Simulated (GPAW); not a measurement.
# Dielectric function of AlP

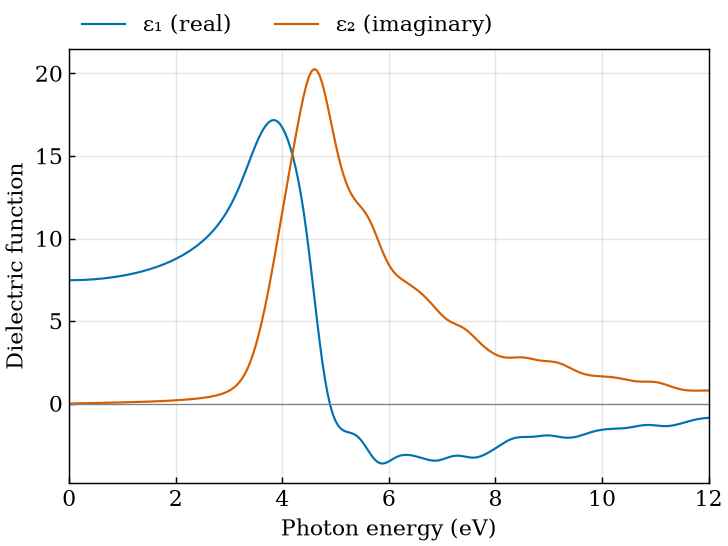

AlP (space group F4̄3m, No. 216), a = 5.451 Å. The run used PBE in GPAW, with local fields in the random-phase approximation (RPA), on a mesh of 13 × 13 × 13 k-points, with Lorentzian lines of 0.24 eV full width, widened afterwards by a Gaussian of 0.46 eV to dampen the ripples of the k-mesh.

The curve of ε₁ starts from ε∞ = 7.46, which gives a refractive index of 2.73 for light well below the gap. ε₂ is largest at 4.6 eV, where it reaches 20.3. ε₁ turns negative at 4.9 eV. The smallest vertical gap on the mesh is 3.34 eV.

Small bumps, above all near the onset, can be left over from the k-mesh. The attraction between electron and hole is left out; it would move strength to lower energies. The smallest gap of all, 1.57 eV on the mesh, is indirect; the weak absorption that sets in there needs phonons and is missing here. PBE as a rule gives too small gaps, so direct absorption probably starts at a higher energy in the real crystal.

Unless a measurement is named, the values are calculated.

Wall times in the study that this comes from, which may hold more runs than are used here (GPAW, PBE, AlP, 2 atoms, cutoff 550 eV), all on 1 thread of Arm Neoverse N1, shared host:

| run | k-mesh | local-field cutoff | wall time |
| --- | --- | --- | --- |
| SCF | 8×8×8 | – | 9.7 s |
| states at fixed density | 13×13×13 | – | 1.7 min |
| dielectric function | 13×13×13 | 70 eV | 12 s |

Each time is that of one step. Some steps read the files of earlier runs, which need not all be listed here.
